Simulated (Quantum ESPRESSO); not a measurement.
# Phonons of AlN

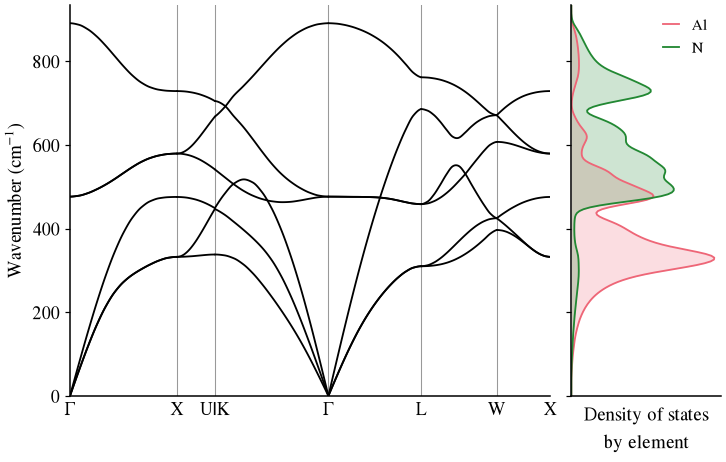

AlN in the cubic space group Fm3̄m, a = 4.018 Å. The plot shows phonons computed with LDA in Quantum ESPRESSO from force constants that density-functional perturbation theory gave on 4 × 4 × 4 wavevectors (a plane-wave cutoff of 612 eV and 8 × 8 × 8 k-points), at the computed lattice constants. The density of states is smoothed a little.

Six branches are drawn, three for each of the two atoms of the primitive cell. On the lines shown the spectrum ends at 891 cm⁻¹, at Γ. In the lowest 30 % of the frequency range Al has 78 % of the density of states, in the highest quarter N has 88 %. Half of the modes lie below 496 cm⁻¹. Along Γ–X, for example, the two lowest branches coincide: they are the transverse acoustic pair, which reaches 332 cm⁻¹ at X. The slopes of the acoustic branches next to Γ give speeds of sound towards X of 8.7 km/s for the two transverse waves and 11.2 km/s for the longitudinal one.

This is not the usual form of AlN, which has the space group P6₃mc.

Wall times in the study that this comes from, which may hold more runs than are used here (LDA, AlN, 2 atoms, k-mesh 8×8×8, cutoff 45 Ry), on shared hosts:

| program | run | q-mesh | hardware | wall time |
| --- | --- | --- | --- | --- |
| Quantum ESPRESSO's pw.x | SCF | – | 2 MPI ranks of Arm Neoverse V2 | 1.7 s |
| Quantum ESPRESSO's ph.x | phonons by linear response | 4×4×4 | 2 MPI ranks of Arm Neoverse V2 | 4.1 min |
| Quantum ESPRESSO's matdyn.x | phonon dispersion | 4×4×4 | 1 thread of Arm Neoverse V2 | 0.48 s |

Each time is that of one step. Some steps read the files of earlier runs, which need not all be listed here.

[This study's Quantum ESPRESSO runs used version 7.5.]
